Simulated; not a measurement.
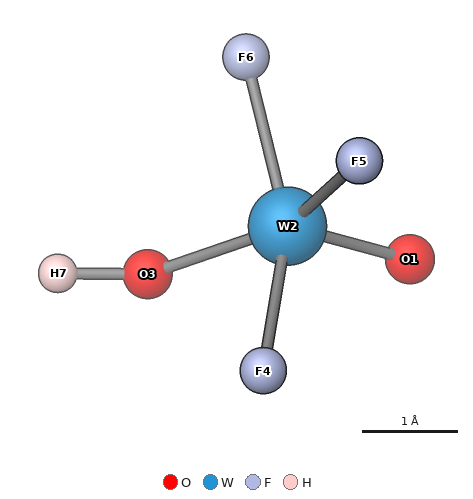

*The input geometry (ball-and-stick view, seen at a tilt; atoms are numbered from 1 in the order of the input). Sticks mark near contacts.*

# Molecular dynamics, with input and output: WHO₂F₃ (part 1 of 3)

System: WHO₂F₃.
Method: RKS r2SCAN-d3bj/def2-SVP.

The geometry comes from this level: PBE0-D4/def2-TZVP. Figures and captions count atoms from 1; the log counts them from 0 in places.

The program's output
```
Warning: the engine holds no damping parameters fitted to this dispersion correction and functional, so the run takes those fitted to r2scan beside the three-body term, which d3bj leaves out (hamiltonian.dispersion, under Limitations)
Functional definition: r2SCAN
  name "r2SCAN"
  cite "Furness, Kaplan, Ning, Perdew & Sun, J. Phys. Chem. Lett. 11, 8208 (2020) doi:10.1021/acs.jpclett.0c02405"
  cite "Furness, Kaplan, Ning, Perdew & Sun, J. Phys. Chem. Lett. 11, 9248 (2020) doi:10.1021/acs.jpclett.0c03077"
  parent r2scan
  parameter k0 = 0.174
  parameter k1 = 0.065
  parameter a1 = 4.9479
  exchange = r2scan_x(k0 = k0, k1 = k1, a1 = a1)
  correlation = r2scan_c
1095 factors; their error is unknown
mean field evaluation 1: about -14062.4110 eV, gradient 1.0e2 eV
mean field evaluation 2: about -13827.1937 eV, gradient 3.1e2 eV
mean field evaluation 4: about -14077.8517 eV, gradient 3.3e1 eV
mean field evaluation 8: about -14079.8593 eV, gradient 5.8e-1 eV
mean field evaluation 16: about -14079.8089 eV, gradient 9.9e-4 eV
mean field -14079.80890451 eV, -517.4234336036 hartree, gradient 4.1e-5 eV, S^2 0.000000; 0 other end points of the search recorded, 0 dependent functions left out
the calculation of the forces begins
reference -14079.80892996 eV, -517.4234345388 hartree; 29, 29 occupied and 78, 78 virtual orbitals, 1095 factors
md step     0: t =     0.00 fs  T =   700.0 K  F+E_penalty+E_count = -14079.84372270 eV  E_kin = 0.452410 eV  conserved = -14079.39131270 eV  (31 SCF iters)
these checks for a lower state are left out or cut short: starts, cluster_reference, orbital_swaps, neighbouring_geometries, increment
1095 factors; their error is unknown
mean field -14079.81243721 eV, -517.4235634278 hartree, gradient 2.1e-5 eV, S^2 0.000000; 0 other end points of the search recorded, 0 dependent functions left out
the calculation of the forces begins
reference -14079.81246263 eV, -517.4235643618 hartree; 29, 29 occupied and 78, 78 virtual orbitals, 1095 factors
md step     1: t =     0.50 fs  T =   705.8 K  F+E_penalty+E_count = -14079.84722863 eV  E_kin = 0.456184 eV  conserved = -14079.39104488 eV  (33 SCF iters, 5 dispersion substeps)
[... from here on the SCF iterations and repeated set-up lines of each step are left out, up to the last step ...]
md step     2: t =     1.00 fs  T =   683.7 K  F+E_penalty+E_count = -14079.83230787 eV  E_kin = 0.441906 eV  conserved = -14079.39040168 eV  (32 SCF iters, 5 dispersion substeps)
md step     3: t =     1.50 fs  T =   647.7 K  F+E_penalty+E_count = -14079.80831846 eV  E_kin = 0.418588 eV  conserved = -14079.38973010 eV  (33 SCF iters, 5 dispersion substeps)
md step     4: t =     2.00 fs  T =   613.1 K  F+E_penalty+E_count = -14079.78551742 eV  E_kin = 0.396265 eV  conserved = -14079.38925285 eV  (33 SCF iters, 5 dispersion substeps)
md step     5: t =     2.50 fs  T =   591.5 K  F+E_penalty+E_count = -14079.77137072 eV  E_kin = 0.382300 eV  conserved = -14079.38907091 eV  (33 SCF iters, 5 dispersion substeps)
md step     6: t =     3.00 fs  T =   587.2 K  F+E_penalty+E_count = -14079.76873937 eV  E_kin = 0.379528 eV  conserved = -14079.38921116 eV  (32 SCF iters, 5 dispersion substeps)
md step     7: t =     3.50 fs  T =   596.8 K  F+E_penalty+E_count = -14079.77536707 eV  E_kin = 0.385719 eV  conserved = -14079.38964804 eV  (32 SCF iters, 5 dispersion substeps)
md step     8: t =     4.00 fs  T =   609.8 K  F+E_penalty+E_count = -14079.78436991 eV  E_kin = 0.394087 eV  conserved = -14079.39028280 eV  (32 SCF iters, 5 dispersion substeps)
md step     9: t =     4.50 fs  T =   611.3 K  F+E_penalty+E_count = -14079.78599954 eV  E_kin = 0.395100 eV  conserved = -14079.39089973 eV  (32 SCF iters, 5 dispersion substeps)
md step    10: t =     5.00 fs  T =   588.1 K  F+E_penalty+E_count = -14079.77123158 eV  E_kin = 0.380072 eV  conserved = -14079.39115967 eV  (33 SCF iters, 5 dispersion substeps)
md step    11: t =     5.50 fs  T =   535.8 K  F+E_penalty+E_count = -14079.73700419 eV  E_kin = 0.346256 eV  conserved = -14079.39074812 eV  (32 SCF iters, 5 dispersion substeps)
md step    12: t =     6.00 fs  T =   465.5 K  F+E_penalty+E_count = -14079.69059731 eV  E_kin = 0.300879 eV  conserved = -14079.38971863 eV  (32 SCF iters, 5 dispersion substeps)
md step    13: t =     6.50 fs  T =   401.5 K  F+E_penalty+E_count = -14079.64819468 eV  E_kin = 0.259481 eV  conserved = -14079.38871345 eV  (32 SCF iters, 5 dispersion substeps)
md step    14: t =     7.00 fs  T =   365.9 K  F+E_penalty+E_count = -14079.62503919 eV  E_kin = 0.236496 eV  conserved = -14079.38854275 eV  (33 SCF iters, 5 dispersion substeps)
md step    15: t =     7.50 fs  T =   362.6 K  F+E_penalty+E_count = -14079.62369997 eV  E_kin = 0.234361 eV  conserved = -14079.38933913 eV  (33 SCF iters, 5 dispersion substeps)
md step    16: t =     8.00 fs  T =   374.1 K  F+E_penalty+E_count = -14079.63218421 eV  E_kin = 0.241780 eV  conserved = -14079.39040378 eV  (33 SCF iters, 5 dispersion substeps)
md step    17: t =     8.50 fs  T =   376.0 K  F+E_penalty+E_count = -14079.63397635 eV  E_kin = 0.243003 eV  conserved = -14079.39097360 eV  (34 SCF iters, 5 dispersion substeps)
md step    18: t =     9.00 fs  T =   353.8 K  F+E_penalty+E_count = -14079.61947771 eV  E_kin = 0.228641 eV  conserved = -14079.39083721 eV  (35 SCF iters, 5 dispersion substeps)
md step    19: t =     9.50 fs  T =   308.7 K  F+E_penalty+E_count = -14079.58978219 eV  E_kin = 0.199536 eV  conserved = -14079.39024647 eV  (34 SCF iters, 5 dispersion substeps)
md step    20: t =    10.00 fs  T =   253.4 K  F+E_penalty+E_count = -14079.55335767 eV  E_kin = 0.163799 eV  conserved = -14079.38955852 eV  (35 SCF iters, 5 dispersion substeps)
md step    21: t =    10.50 fs  T =   203.7 K  F+E_penalty+E_count = -14079.52065454 eV  E_kin = 0.131627 eV  conserved = -14079.38902721 eV  (35 SCF iters, 5 dispersion substeps)
md step    22: t =    11.00 fs  T =   172.1 K  F+E_penalty+E_count = -14079.49997513 eV  E_kin = 0.111197 eV  conserved = -14079.38877819 eV  (35 SCF iters, 5 dispersion substeps)
md step    23: t =    11.50 fs  T =   164.6 K  F+E_penalty+E_count = -14079.49526623 eV  E_kin = 0.106413 eV  conserved = -14079.38885325 eV  (33 SCF iters, 5 dispersion substeps)
md step    24: t =    12.00 fs  T =   179.6 K  F+E_penalty+E_count = -14079.50533380 eV  E_kin = 0.116093 eV  conserved = -14079.38924056 eV  (35 SCF iters, 5 dispersion substeps)
md step    25: t =    12.50 fs  T =   207.7 K  F+E_penalty+E_count = -14079.52406956 eV  E_kin = 0.134205 eV  conserved = -14079.38986488 eV  (34 SCF iters, 5 dispersion substeps)
md step    26: t =    13.00 fs  T =   234.1 K  F+E_penalty+E_count = -14079.54182502 eV  E_kin = 0.151280 eV  conserved = -14079.39054496 eV  (34 SCF iters, 5 dispersion substeps)
md step    27: t =    13.50 fs  T =   243.7 K  F+E_penalty+E_count = -14079.54848562 eV  E_kin = 0.157519 eV  conserved = -14079.39096655 eV  (33 SCF iters, 5 dispersion substeps)
md step    28: t =    14.00 fs  T =   228.4 K  F+E_penalty+E_count = -14079.53841418 eV  E_kin = 0.147633 eV  conserved = -14079.39078092 eV  (34 SCF iters, 5 dispersion substeps)
md step    29: t =    14.50 fs  T =   194.3 K  F+E_penalty+E_count = -14079.51548871 eV  E_kin = 0.125581 eV  conserved = -14079.38990782 eV  (33 SCF iters, 5 dispersion substeps)
md step    30: t =    15.00 fs  T =   162.2 K  F+E_penalty+E_count = -14079.49368215 eV  E_kin = 0.104837 eV  conserved = -14079.38884541 eV  (33 SCF iters, 5 dispersion substeps)
md step    31: t =    15.50 fs  T =   155.9 K  F+E_penalty+E_count = -14079.48920252 eV  E_kin = 0.100760 eV  conserved = -14079.38844250 eV  (33 SCF iters, 5 dispersion substeps)
md step    32: t =    16.00 fs  T =   184.1 K  F+E_penalty+E_count = -14079.50807943 eV  E_kin = 0.119011 eV  conserved = -14079.38906871 eV  (33 SCF iters, 5 dispersion substeps)
md step    33: t =    16.50 fs  T =   233.2 K  F+E_penalty+E_count = -14079.54089976 eV  E_kin = 0.150713 eV  conserved = -14079.39018708 eV  (34 SCF iters, 5 dispersion substeps)
md step    34: t =    17.00 fs  T =   277.8 K  F+E_penalty+E_count = -14079.57048486 eV  E_kin = 0.179523 eV  conserved = -14079.39096223 eV  (33 SCF iters, 5 dispersion substeps)
md step    35: t =    17.50 fs  T =   298.9 K  F+E_penalty+E_count = -14079.58422910 eV  E_kin = 0.193208 eV  conserved = -14079.39102079 eV  (33 SCF iters, 5 dispersion substeps)
md step    36: t =    18.00 fs  T =   293.5 K  F+E_penalty+E_count = -14079.58020440 eV  E_kin = 0.189675 eV  conserved = -14079.39052967 eV  (34 SCF iters, 5 dispersion substeps)
md step    37: t =    18.50 fs  T =   271.3 K  F+E_penalty+E_count = -14079.56522198 eV  E_kin = 0.175373 eV  conserved = -14079.38984921 eV  (34 SCF iters, 5 dispersion substeps)
md step    38: t =    19.00 fs  T =   247.9 K  F+E_penalty+E_count = -14079.54951395 eV  E_kin = 0.160245 eV  conserved = -14079.38926897 eV  (34 SCF iters, 5 dispersion substeps)
md step    39: t =    19.50 fs  T =   237.0 K  F+E_penalty+E_count = -14079.54210794 eV  E_kin = 0.153163 eV  conserved = -14079.38894508 eV  (33 SCF iters, 5 dispersion substeps)
md step    40: t =    20.00 fs  T =   246.3 K  F+E_penalty+E_count = -14079.54813668 eV  E_kin = 0.159199 eV  conserved = -14079.38893753 eV  (34 SCF iters, 5 dispersion substeps)
md step    41: t =    20.50 fs  T =   276.2 K  F+E_penalty+E_count = -14079.56772904 eV  E_kin = 0.178481 eV  conserved = -14079.38924785 eV  (33 SCF iters, 5 dispersion substeps)
md step    42: t =    21.00 fs  T =   319.0 K  F+E_penalty+E_count = -14079.59598284 eV  E_kin = 0.206163 eV  conserved = -14079.38981961 eV  (33 SCF iters, 5 dispersion substeps)
md step    43: t =    21.50 fs  T =   361.3 K  F+E_penalty+E_count = -14079.62401374 eV  E_kin = 0.233513 eV  conserved = -14079.39050034 eV  (33 SCF iters, 5 dispersion substeps)
md step    44: t =    22.00 fs  T =   387.7 K  F+E_penalty+E_count = -14079.64158107 eV  E_kin = 0.250577 eV  conserved = -14079.39100403 eV  (34 SCF iters, 5 dispersion substeps)
md step    45: t =    22.50 fs  T =   387.9 K  F+E_penalty+E_count = -14079.64166494 eV  E_kin = 0.250696 eV  conserved = -14079.39096864 eV  (32 SCF iters, 5 dispersion substeps)
md step    46: t =    23.00 fs  T =   364.5 K  F+E_penalty+E_count = -14079.62582159 eV  E_kin = 0.235605 eV  conserved = -14079.39021624 eV  (32 SCF iters, 5 dispersion substeps)
md step    47: t =    23.50 fs  T =   336.1 K  F+E_penalty+E_count = -14079.60629512 eV  E_kin = 0.217190 eV  conserved = -14079.38910536 eV  (32 SCF iters, 5 dispersion substeps)
md step    48: t =    24.00 fs  T =   327.5 K  F+E_penalty+E_count = -14079.60013023 eV  E_kin = 0.211660 eV  conserved = -14079.38847068 eV  (32 SCF iters, 5 dispersion substeps)
md step    49: t =    24.50 fs  T =   352.7 K  F+E_penalty+E_count = -14079.61684905 eV  E_kin = 0.227980 eV  conserved = -14079.38886911 eV  (32 SCF iters, 5 dispersion substeps)
these checks for a lower state are left out or cut short: starts, cluster_reference, orbital_swaps, neighbouring_geometries, increment
1095 factors; their error is unknown
mean field -14079.61575875 eV, -517.4163356277 hartree, gradient 2.0e-5 eV, S^2 0.000000; 0 other end points of the search recorded, 0 dependent functions left out
the calculation of the forces begins
reference -14079.61578421 eV, -517.4163365632 hartree; 29, 29 occupied and 78, 78 virtual orbitals, 1095 factors
1095 factors; their error is unknown
mean field evaluation 416: about -14079.6158 eV, gradient 2.0e-5 eV
mean field -14079.61575875 eV, -517.4163356277 hartree, gradient 2.0e-5 eV, S^2 0.000000; 1 other end points of the search recorded, 0 dependent functions left out
the calculation of the forces begins
reference -14079.61578421 eV, -517.4163365632 hartree; 29, 29 occupied and 78, 78 virtual orbitals, 1095 factors
md step    50: t =    25.00 fs  T =   403.1 K  F+E_penalty+E_count = -14079.65050263 eV  E_kin = 0.260553 eV  conserved = -14079.38994941 eV  (32 SCF iters, 5 dispersion substeps)
```

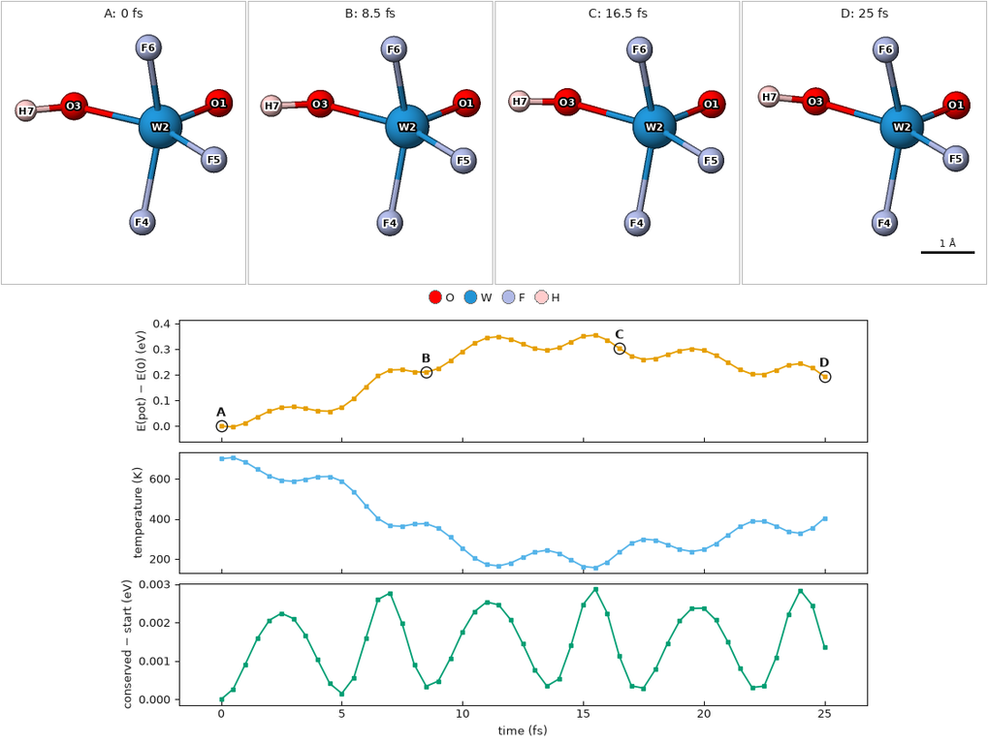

*Frames of the molecular dynamics (ball-and-stick, seen at a tilt) above the curves, on which the letters mark them.*

The trajectory kept here has 51 frames over 25 fs. The temperature starts at 700 K, ranges from 156 to 706 K and averages 278 K over the second half. The potential energy ends 0.193 eV above its first value. The conserved quantity stays within 0.0029 eV. After an unweighted best fit of the last frame on the first, the root-mean-square displacement is 0.11 Å.

```
Total energy: -14079.65052809 eV, -517.4176133774 hartree
Atom 0 at    -1.596167    -0.660602     0.740819 Å, force    -2.301625    -0.842025     1.342168 eV/Å
Atom 1 at    -0.358346     0.106641    -0.030742 Å, force     2.466429     2.486203    -1.872671 eV/Å
Atom 2 at     1.081656    -0.919358     0.591536 Å, force    -2.302045    -0.267669    -0.321952 eV/Å
Atom 3 at    -0.292644    -0.684119    -1.717176 Å, force     0.096236    -0.103495     0.010658 eV/Å
Atom 4 at    -1.046361     1.635431    -0.993548 Å, force     0.264523    -1.362752     0.781928 eV/Å
Atom 5 at     0.364327     1.478432     1.040149 Å, force    -0.313632    -0.098169     0.106232 eV/Å
Atom 6 at     2.011268    -0.880824     0.574898 Å, force     2.090114     0.187908    -0.046363 eV/Å
Dipole moment:     0.598217    -0.249144     0.085926 e Å
```

Trajectory as extended XYZ (Å, eV, eV/Å), 51 frames, from step=0 to step=50
```
7
Properties=species:S:1:pos:R:3:forces:R:3 step=0 time_fs=0.0 energy=-14079.84372 temperature=700.0
O    -1.6469   -0.5751    0.7655   -0.7320  -0.3732   0.4362
W    -0.3466    0.1166   -0.0317    0.3149   0.1721  -0.1962
O     1.0801   -0.9513    0.5035    0.0247  -0.2046   0.1531
F    -0.2787   -0.7048   -1.7010    0.0193  -0.1994  -0.3846
F    -1.0538    1.5424   -0.9893   -0.1768   0.3559  -0.2390
F     0.2875    1.4546    1.0967    0.1516   0.3049   0.2686
H     2.0196   -0.9503    0.3107    0.3984  -0.0557  -0.0381
7
Properties=species:S:1:pos:R:3:forces:R:3 step=1 time_fs=0.5 energy=-14079.84723 temperature=705.8
O    -1.6492   -0.5795    0.7669   -0.5231  -0.2508   0.3122
W    -0.3464    0.1163   -0.0315    0.0435   0.1875  -0.2305
O     1.0799   -0.9506    0.5064    0.9501  -0.2183  -0.0464
F    -0.2792   -0.7045   -1.7016    0.0233  -0.1812  -0.3597
F    -1.0556    1.5491   -0.9924   -0.0845   0.1603  -0.1122
F     0.2889    1.4537    1.0944    0.1542   0.3387   0.2908
H     2.0386   -0.9525    0.3128   -0.5634  -0.0361   0.1459
7
Properties=species:S:1:pos:R:3:forces:R:3 step=2 time_fs=1.0 energy=-14079.83231 temperature=683.7
O    -1.6515   -0.5838    0.7684   -0.3133  -0.1273   0.1876
W    -0.3462    0.1160   -0.0313   -0.2223   0.1940  -0.2588
O     1.0798   -0.9498    0.5093    1.6915  -0.2330  -0.2060
F    -0.2797   -0.7043   -1.7022    0.0274  -0.1621  -0.3327
F    -1.0574    1.5558   -0.9955    0.0046  -0.0291   0.0101
F     0.2903    1.4528    1.0922    0.1560   0.3707   0.3114
H     2.0563   -0.9548    0.3153   -1.3438  -0.0131   0.2884
```

Cost: a run of the calculation behind this (7 atoms in its input) took 3.1 min of wall time on 4 threads of Intel Xeon at 2.5 GHz. Launch command: `dft run in.yaml --threads 4 --pin off --events-out ev --progress --plain --max-ram 10444MiB`. The host was shared, so the time is rough. The program was a development build.
